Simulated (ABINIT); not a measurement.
# Phonon calculation, with input and output: GaP (part 1 of 4)

- system: GaP (P6₃mc, 4 atoms in the cell)
- method: Kohn-Sham DFT of a periodic cell, PBE, JTH PAW PBE v2.0, no spin polarisation (ABINIT 10.8.3)

The structure derives from a Materials Project entry.

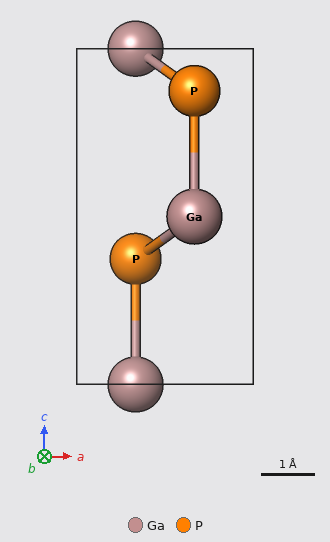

**Figure 1.** The input geometry (ball-and-stick view of the cell of the calculation, along the b axis).

### The input
```
# Datasets
ndtset 3

# Pseudopotentials
pp_dirpath "./"
pseudos "Ga.GGA_PBE-JTH.xml, P.GGA_PBE-JTH.xml"

# Structure
acell 3.88435827 3.8843582732 6.39783578 Angstrom
rprim
     1.0000000000     0.0000000000     0.0000000000
    -0.5000000009     0.8660254033     0.0000000000
     0.0000000000     0.0000000000     1.0000000000
ntypat 2
znucl 31 15
natom 4
typat 1 1 2 2
chkprim 0
chksymtnons 0
tolsym 1.0e-6
xred
            1/3            2/3  -0.0000371700
            2/3            1/3   0.4999628300
            1/3            2/3   0.3740371700
            2/3            1/3   0.8740371700

# Plane-wave basis
ecut 408.170794 eV
pawecutdg 30.0
ecutsm 0.5

# k points
ngkpt 6 6 4
nshiftk 1
shiftk 0.0 0.0 0.5

# Exchange and correlation
ixc 11

# Bands and occupations
nband 18
occopt 1

# SCF cycle
nstep 80
diemac 6.0

# Output
prteig 0
prtebands 0
prtwf 0
prtden 0
prtpot 0

# Dataset 1: ground state
kptopt1 1
tolvrs1 1.0e-15
prtwf1 1

# Dataset 2: derivatives of the wave functions by k
iscf2 -3
rfelfd2 2
rfdir2 1 1 1
getwfk2 1
kptopt2 2
nqpt2 1
qpt2 0.0 0.0 0.0
tolwfr2 1.0e-18
prtwf2 1

# Dataset 3: response at q = 0 to electric field, atomic displacements
rfelfd3 3
rfphon3 1
rfatpol3 1 4
rfdir3 1 1 1
getwfk3 1
getddk3 2
kptopt3 2
nqpt3 1
qpt3 0.0 0.0 0.0
tolvrs3 1.0e-9
```

### File mrgddb.in
```
merged_DDB
GaP
2
runo_DS1_DDB
runo_DS3_DDB
```

### File anaddb.abi
```
ddb_filepath "merged_DDB"
output_file "anaddb.abo"
outdata_prefix "ana"
asr 1
chneut 1
dipdip 1
dieflag 1
enunit 0
nfreq 1
frmin 0.0
frmax 0.0
eivec 0
nph1l 1
qph1l 0.0 0.0 0.0 1.0
nph2l 3
qph2l
  1.0 0.0 0.0 0.0
  0.0 1.0 0.0 0.0
  0.0 0.0 1.0 0.0
```

Machine: 1 thread of Arm Neoverse N1, 24 GiB of memory available, shared host.

Run as:
```bash
abinit run.abi > log 2>&1
mrgddb < mrgddb.in > mrgddb.log 2>&1
anaddb anaddb.abi > anaddb.log 2>&1
```

### What the program printed
```
.Version 10.8.3 of ABINIT
 DATASET    1 : space group P6_3 m c (#186); Bravais hP (primitive hexag.)
================================================================================
 Values of the parameters that define the memory need for DATASET  1.
     intxc =       0    ionmov =       0      iscf =      17    lmnmax =      18
     lnmax =       6     mgfft =      45  mpssoang =       3    mqgrid =    3001
     natom =       4  nloc_mem =       2    nspden =       1   nspinor =       1
    nsppol =       1      nsym =      12    n1xccc =       1    ntypat =       2
    occopt =       1   xclevel =       2
       mpw =        1578          nfft =       32805          nkpt =          14
 PAW method is used; the additional fine FFT grid is defined by:
   mgfftf=        60    nfftf =     96000
================================================================================
================================================================================

 DATASET    2 : space group P6_3 m c (#186); Bravais hP (primitive hexag.)
================================================================================
 Values of the parameters that define the memory need for DATASET  2 (RF).
     intxc =       0      iscf =      -3    lmnmax =      18     lnmax =       6
     mgfft =      45  mpssoang =       3    mqgrid =    3001     natom =       4
  nloc_mem =       2    nspden =       1   nspinor =       1    nsppol =       1
      nsym =      12    n1xccc =       1    ntypat =       2    occopt =       1
   xclevel =       2
      nfft =       32805          nkpt =          72
================================================================================
================================================================================

 DATASET    3 : space group P6_3 m c (#186); Bravais hP (primitive hexag.)
================================================================================
 Values of the parameters that define the memory need for DATASET  3 (RF).
     intxc =       0      iscf =       7    lmnmax =      18     lnmax =       6
     mgfft =      45  mpssoang =       3    mqgrid =    3001     natom =       4
  nloc_mem =       2    nspden =       1   nspinor =       1    nsppol =       1
      nsym =      12    n1xccc =       1    ntypat =       2    occopt =       1
   xclevel =       2
      nfft =       32805          nkpt =          72
================================================================================
================================================================================

--------------------------------------------------------------------------------
------------- Echo of variables that govern the present computation ------------
--------------------------------------------------------------------------------
 -outvars: echo values of preprocessed input variables --------
            acell      7.3403733052E+00  7.3403733113E+00  1.2090157423E+01 Bohr
              amu      6.97230000E+01  3.09737620E+01
          chkprim           0
      chksymtnons           0
           diemac      6.00000000E+00
             ecut      1.50000000E+01 Hartree
           ecutsm      5.00000000E-01 Hartree
           getddk1          0
           getddk2          0
           getddk3          2
           getwfk1          0
           getwfk2          1
           getwfk3          1
             iscf1         17
             iscf2         -3
             iscf3          7
              ixc          11
           jdtset        1    2    3
                       outvar_i_n : Printing only first  50 k-points.
           kptopt1          1
           kptopt2          2
           kptopt3          2
         kptrlatt        6    0    0      0    6    0      0    0    4
          kptrlen      4.40422398E+01
            natom           4
            nband1         18
            nband2         18
            nband3         18
           ndtset           3
            ngfft          27      27      45
          ngfftdg          40      40      60
             nkpt1         14
             nkpt2         72
             nkpt3         72
             nqpt1          0
             nqpt2          1
             nqpt3          1
            nstep          80
             nsym          12
           ntypat           2
        optdriver1          0
        optdriver2          1
        optdriver3          1
        pawecutdg      3.00000000E+01 Hartree
         pawxcdev           0
           prtden           0
        prtebands           0
           prteig           0
            prtwf1          1
            prtwf2          1
            prtwf3          0
           rfelfd1          0
           rfelfd2          2
           rfelfd3          3
           rfphon1          0
           rfphon2          0
           rfphon3          1
            rprim      1.0000000000E+00  0.0000000000E+00  0.0000000000E+00
                      -5.0000000090E-01  8.6602540330E-01  0.0000000000E+00
                       0.0000000000E+00  0.0000000000E+00  1.0000000000E+00
           shiftk      0.00000000E+00  0.00000000E+00  5.00000000E-01
          spgroup         186
           tolsym      1.00000000E-06
           tolvrs1     1.00000000E-15
           tolvrs2     0.00000000E+00
           tolvrs3     1.00000000E-09
           tolwfr1     0.00000000E+00
           tolwfr2     1.00000000E-18
           tolwfr3     0.00000000E+00
            typat      1  1  2  2
           useylm           1
                       outvars : Printing only first  50 k-points.
           xangst     -3.3972816387E-09  2.2426352934E+00 -2.3780755594E-04
                       1.9421791333E+00  1.1213176467E+00  3.1986800824E+00
                      -3.3972816387E-09  2.2426352934E+00  2.3930283893E+00
                       1.9421791333E+00  1.1213176467E+00  5.5919462793E+00
            xcart     -6.4199318698E-09  4.2379665048E+00 -4.4939115140E-04
                       3.6701866494E+00  2.1189832524E+00  6.0446293202E+00
                      -6.4199318698E-09  4.2379665048E+00  4.5221682673E+00
                       3.6701866494E+00  2.1189832524E+00  1.0567246979E+01
             xred      3.3333333333E-01  6.6666666667E-01 -3.7170000000E-05
                       6.6666666667E-01  3.3333333333E-01  4.9996283000E-01
                       3.3333333333E-01  6.6666666667E-01  3.7403717000E-01
                       6.6666666667E-01  3.3333333333E-01  8.7403717000E-01
            znucl       31.00000   15.00000

================================================================================

 chkinp: Checking input parameters for consistency, jdtset=   1.

 chkinp: Checking input parameters for consistency, jdtset=   2.

 chkinp: Checking input parameters for consistency, jdtset=   3.

================================================================================
== DATASET  1 ==================================================================

--- !DatasetInfo
iteration_state: {dtset: 1, }
dimensions: {natom: 4, nkpt: 14, mband: 18, nsppol: 1, nspinor: 1, nspden: 1, mpw: 1578, }
cutoff_energies: {ecut:  15.0, pawecutdg:  30.0, }
electrons: {nelect:   3.60000000E+01, charge:   0.00000000E+00, occopt:   1.00000000E+00, tsmear:   1.00000000E-02, }
meta: {optdriver: 0, ionmov: 0, optcell: 0, iscf: 17, paral_kgb: 0, }
...

 Exchange-correlation functional for the present dataset will be:
  GGA: Perdew-Burke-Ernzerhof functional - ixc=11
  J.P.Perdew, K.Burke, M.Ernzerhof, PRL 77, 3865 (1996)

 Real(R)+Recip(G) space primitive vectors, cartesian coordinates (Bohr,Bohr^-1):
 R(1)=  7.3403733  0.0000000  0.0000000  G(1)=  0.1362329  0.0786541  0.0000000
 R(2)= -3.6701867  6.3569498  0.0000000  G(2)=  0.0000000  0.1573081  0.0000000
 R(3)=  0.0000000  0.0000000 12.0901574  G(3)=  0.0000000  0.0000000  0.0827119
 Unit cell volume ucvol=  5.6415557E+02 bohr^3
 Angles (23,13,12)=  9.00000000E+01  9.00000000E+01  1.20000000E+02 degrees

 Coarse grid specifications (used for wave-functions):

 getcut: wavevector=  0.0000  0.0000  0.0000  ngfft=  27  27  45
         ecut(hartree)=     15.000   => boxcut(ratio)=   2.03363

 Fine grid specifications (used for densities):

 getcut: wavevector=  0.0000  0.0000  0.0000  ngfft=  40  40  60
         ecut(hartree)=     30.000   => boxcut(ratio)=   2.01277

--- Pseudopotential description ------------------------------------------------
- pspini: atom type   1  psp file is ./Ga.GGA_PBE-JTH.xml
 Pseudopotential format is: paw10
 basis_size (lnmax)=  6 (lmn_size= 18), orbitals=   0   0   1   1   2   2
 Spheres core radius: rc_sph= 2.10359248
 Shapefunction is BESSEL type: shapef(r,l)=aa(1,l)*jl(q(1,l)*r)+aa(2,l)*jl(q(2,l)*r)
 Radius for shape functions =  1.80829011
 Compensation charge density is not taken into account in XC energy/potential

- pspini: atom type   2  psp file is ./P.GGA_PBE-JTH.xml
 Pseudopotential format is: paw10
 basis_size (lnmax)=  4 (lmn_size=  8), orbitals=   0   0   1   1
 Spheres core radius: rc_sph= 1.60765221
 Shapefunction is SIN type: shapef(r)=[sin(pi*r/rshp)/(pi*r/rshp)]**2
 Radius for shape functions =  1.60765221
 Compensation charge density is not taken into account in XC energy/potential

   1.73248220E+03                                ecore*ucvol(ha*bohr**3)
--------------------------------------------------------------------------------

================================================================================

--- !BeginCycle
iteration_state: {dtset: 1, }
solver: {iscf: 17, nstep: 80, nline: 4, wfoptalg: 10, }
tolerances: {tolvrs: 1.00E-15, }
...

     iter   Etot(hartree)      deltaE(h)  residm     nres2
 ETOT  1  -171.49068858384    -1.715E+02 4.841E-02 3.926E+00
 ETOT  2  -171.54737225421    -5.668E-02 6.452E-05 5.296E-01
 ETOT  3  -171.54665096796     7.213E-04 1.736E-04 6.967E-02
 ETOT  4  -171.54674250650    -9.154E-05 1.548E-04 7.671E-03
 ETOT  5  -171.54674780302    -5.297E-06 7.430E-06 7.802E-04
 ETOT  6  -171.54678100089    -3.320E-05 1.620E-07 5.766E-05
 ETOT  7  -171.54678289908    -1.898E-06 1.305E-08 4.505E-06
 ETOT  8  -171.54678313293    -2.338E-07 4.636E-10 2.588E-07
 ETOT  9  -171.54678314676    -1.384E-08 1.162E-10 4.742E-08
 ETOT 10  -171.54678314848    -1.717E-09 6.964E-12 3.483E-09
 ETOT 11  -171.54678314849    -1.359E-11 5.554E-13 4.458E-10
 ETOT 12  -171.54678314850    -7.049E-12 4.700E-14 3.948E-11
 ETOT 13  -171.54678314850    -1.421E-13 7.821E-15 4.797E-12
 ETOT 14  -171.54678314850     8.527E-14 2.273E-15 4.037E-13
 ETOT 15  -171.54678314850     0.000E+00 2.487E-16 7.124E-14
 ETOT 16  -171.54678314850    -8.527E-14 1.282E-17 2.322E-15
 ETOT 17  -171.54678314850    -5.969E-13 2.495E-18 2.647E-16

 At SCF step   17       nres2   =  2.65E-16 < tolvrs=  1.00E-15 =>converged.

 Cartesian components of stress tensor (hartree/bohr^3)
  sigma(1 1)= -6.27640644E-07  sigma(3 2)=  0.00000000E+00
  sigma(2 2)= -6.27643523E-07  sigma(3 1)=  0.00000000E+00
  sigma(3 3)=  9.84637092E-07  sigma(2 1)=  8.24506088E-12

--- !ResultsGS
iteration_state: {dtset: 1, }
comment   : Summary of ground state results
lattice_vectors:
- [  7.3403733,   0.0000000,   0.0000000, ]
- [ -3.6701867,   6.3569498,   0.0000000, ]
- [  0.0000000,   0.0000000,  12.0901574, ]
lattice_lengths: [   7.34037,    7.34037,   12.09016, ]
lattice_angles: [ 90.000,  90.000, 120.000, ] # degrees, (23, 13, 12)
lattice_volume:   5.6415557E+02
convergence: {deltae: -5.969E-13, res2:  2.647E-16, residm:  2.495E-18, diffor: null, }
etotal    :  -1.71546783E+02
entropy   :   0.00000000E+00
fermie    :   1.77663669E-01
cartesian_stress_tensor: # hartree/bohr^3
- [ -6.27640644E-07,   8.24506088E-12,   0.00000000E+00, ]
- [  8.24506088E-12,  -6.27643523E-07,   0.00000000E+00, ]
- [  0.00000000E+00,   0.00000000E+00,   9.84637092E-07, ]
pressure_GPa:   2.6542E-03
xred      :
- [  3.3333E-01,   6.6667E-01,  -3.7170E-05, Ga]
- [  6.6667E-01,   3.3333E-01,   4.9996E-01, Ga]
- [  3.3333E-01,   6.6667E-01,   3.7404E-01,  P]
- [  6.6667E-01,   3.3333E-01,   8.7404E-01,  P]
cartesian_forces: # hartree/bohr
- [ -1.40861469E-26,   2.98196825E-26,  -5.54584827E-05, ]
- [ -3.28676761E-26,  -2.71088028E-27,  -5.54584827E-05, ]
- [  1.87815292E-26,   3.25305628E-26,   5.54584827E-05, ]
- [  2.81722938E-26,  -5.96393650E-26,   5.54584827E-05, ]
force_length_stats: {min:   5.54584827E-05, max:   5.54584827E-05, mean:   5.54584827E-05, }
...

 Integrated electronic density in atomic spheres:
 ------------------------------------------------
 Atom  Sphere_radius  Integrated_density
    1        2.10359         11.05927052
    2        2.10359         11.05927052
    3        1.60765          1.57550454
    4        1.60765          1.57550454

================================================================================

 ----iterations are completed or convergence reached----

 Mean square residual over all n,k,spin=   34.340E-20; max=  24.947E-19
 reduced coordinates (array xred) for    4 atoms
       0.333333333333      0.666666666667     -0.000037170000
       0.666666666667      0.333333333333      0.499962830000
       0.333333333333      0.666666666667      0.374037170000
       0.666666666667      0.333333333333      0.874037170000
 rms dE/dt=  3.8730E-04; max dE/dt=  6.4997E-04; dE/dt below (all hartree)
    1       0.000000000000     -0.000000000000      0.000649967982
    2       0.000000000000     -0.000000000000      0.000649967982
    3       0.000000000000     -0.000000000000     -0.000691035590
    4      -0.000000000000      0.000000000000     -0.000691035590

 cartesian coordinates (angstrom) at end:
    1     -0.00000000339728     2.24263529340648    -0.00023780755594
    2      1.94217913330136     1.12131764670324     3.19868008244406
    3     -0.00000000339728     2.24263529340648     2.39302838927594
    4      1.94217913330136     1.12131764670324     5.59194627927594

 cartesian forces (hartree/bohr) at end:
    1     -0.00000000000000     0.00000000000000    -0.00005545848268
    2     -0.00000000000000    -0.00000000000000    -0.00005545848268
    3      0.00000000000000     0.00000000000000     0.00005545848268
    4      0.00000000000000    -0.00000000000000     0.00005545848268
 frms,max,avg= 3.2018970E-05 5.5458483E-05   0.000E+00  0.000E+00  1.698E-06 h/b

 cartesian forces (eV/Angstrom) at end:
    1     -0.00000000000000     0.00000000000000    -0.00285178984027
    2     -0.00000000000000    -0.00000000000000    -0.00285178984027
    3      0.00000000000000     0.00000000000000     0.00285178984027
    4      0.00000000000000    -0.00000000000000     0.00285178984027
 frms,max,avg= 1.6464816E-03 2.8517898E-03   0.000E+00  0.000E+00  8.733E-05 e/A
 length scales=  7.340373305205  7.340373311252 12.090157422734 bohr
              =  3.884358270000  3.884358273200  6.397835780000 angstroms
 Fermi (or HOMO) energy (hartree) =   0.17766   Average Vxc (hartree)=  -0.33800
 Eigenvalues (hartree) for nkpt=  14  k points:
 kpt#   1, nband= 18, wtk=  0.01389, kpt=  0.0000  0.0000  0.1250 (reduced coord)
  -0.35867   -0.35622   -0.35592   -0.35592   -0.35547   -0.35547   -0.35315   -0.35315
  -0.35253   -0.35253   -0.27268   -0.20753   -0.05307    0.13738    0.13738    0.15238
   0.17766    0.17766
 prteigrs : prtvol=0 or 1, do not print more k-points.
```

Time and hardware: the PBE phonon run behind this took 26 min on one thread of Arm Neoverse N1. The machine was shared, so the time is rough.
